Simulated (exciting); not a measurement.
# The Br K absorption edge of CsBr, electron and core hole interacting

CsBr in the cubic space group Pm3̄m; a = 4.286 Å. The absorbing Br atom has eight Cs at 3.71 Å and six Br at 4.29 Å as nearest neighbours. The Br K edge comes from the Bethe–Salpeter equation on PBE bands in exciting, an all-electron program, with 40 empty bands on 4 × 4 × 4 k-points and a Lorentzian half width of 1.26 eV. The curves differ in how much of the interaction between the excited electron and the core hole they keep.

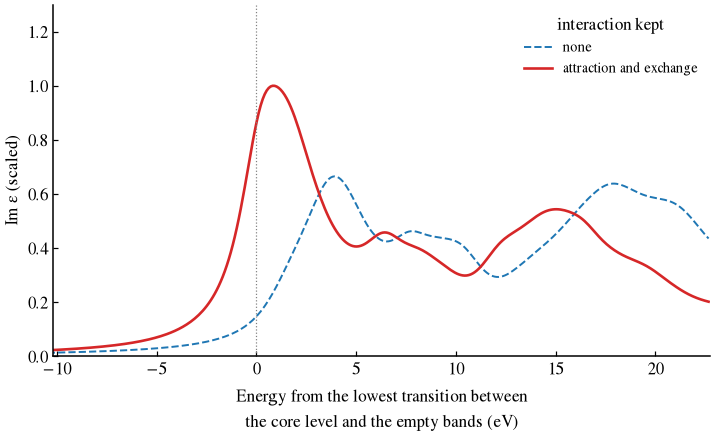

In the range drawn the curve without any interaction is highest at 3.9 and 17.9 eV, the one with the full interaction at 0.9 eV. Of the absorption drawn, the part below 3 eV rises from 13 to 35 %: the attraction between the electron and the hole moves weight down. The first bright line lies 0.2 eV below the plot's zero, too little on such a mesh to tell whether the core hole binds the electron. On 64 k-points such energies aren't converged. With 64 k-points the small features at higher energy aren't all real.

Unless a measurement is named, the values are calculated.

Wall times in the study that this comes from, which may hold more runs than are used here (exciting, PBE, LAPW, CsBr, 2 atoms), on shared hosts:

| run | k-mesh | empty bands | hardware | runs | wall time |
| --- | --- | --- | --- | --- | --- |
| SCF | 3×3×3 | – | 2 MPI ranks of Intel Xeon at 2.50GHz (Skylake/Cascade Lake) | 2 | 74 to 81 s each |
| core-level BSE | 4×4×4 | 40 | 2 MPI ranks of Intel Xeon at 2.50GHz (Skylake/Cascade Lake) | 1 | 1.5 h |
| independent-particle core spectrum, from stored matrix elements | 4×4×4 | 40 | 2 threads of Intel Xeon at 2.50GHz (Skylake/Cascade Lake) | 1 | 4.5 s |

Each time is that of one step. Some steps read the files of earlier runs, which need not all be listed here.
